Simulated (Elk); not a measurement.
System: AgAu, space group R-3m (No. 166).

Input file:
```
tasks
  0
  33
  43
  53

xctype
  22

rgkmax
  10.0

gmaxvr
  20.0

lmaxapw
  10

lmaxo
  10

nrmtscf
  1.5

nxlo
  2

lorbcnd
  .true.

nempty
  8

epspot
  1e-06

epsengy
  1e-05

maxscl
  120

stype
  3

swidth
  0.001837466

tforce
  .true.

plot3d
  0 0 0
  1 0 0
  0 1 0
  0 0 1
  26 26 26

tshift
  .false.

sppath
  './'

avec
  2.75444187140 1.59027775585 8.93961603189
  -2.75444187140 1.59027775585 8.93961603189
  0.00000000000 -3.18055551188 8.93961603189

atoms
  2
  'Au.in'
  1
  0.5000000000 0.5000000000 0.5000000000   0.000 0.000 0.000
  'Ag.in'
  1
  0.0000000000 0.0000000000 0.0000000000   0.000 0.000 0.000

ngridk
  11 11 11
```

Run as:
```bash
OMP_NUM_THREADS=2 elk
```

How it was computed, with Elk 11.2.3 (patched build): all-electron LAPW DFT, no spin polarisation; energies at scaled volumes of the given cell, shape and fractions fixed, counted from the fit's minimum, third-order Birch-Murnaghan fit. Level: PBEsol.

| setting | value |
| --- | --- |
| k mesh | 11×11×11 |
| occupations | Fermi–Dirac |
| smearing width | 0.05 eV |
| potentials | APW+lo converged |
| program settings | rgkmax 10 |

Describe the result: the energy against volume. The volume takes the values 16.36, 16.71, 17.06, 17.41, 17.76, 18.10, 18.45 Å³/atom.

A third-order Birch–Murnaghan fit gives V0 = 16.79 Å³/atom, B0 = 147 GPa and B′ = 5.8. The energy is 5.18 meV/atom at volume 16.36 Å³/atom and 60.94 meV/atom at 18.45 Å³/atom; the lowest computed point is at volume 16.71 Å³/atom (0.16 meV/atom), and no other minimum shows.

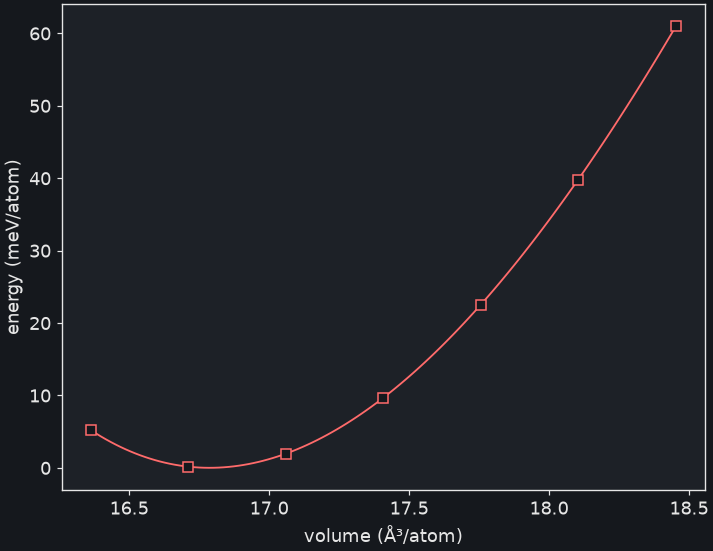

Caveats: spin-orbit coupling left out, heavy elements; shape and atomic fractions are frozen while scaling, which makes layered, chain and framework solids too stiff.

Time and hardware: the PBEsol single point behind this (2 atoms in its input) took 29 min on 2 threads of Arm Neoverse V2. The host was shared with other jobs.
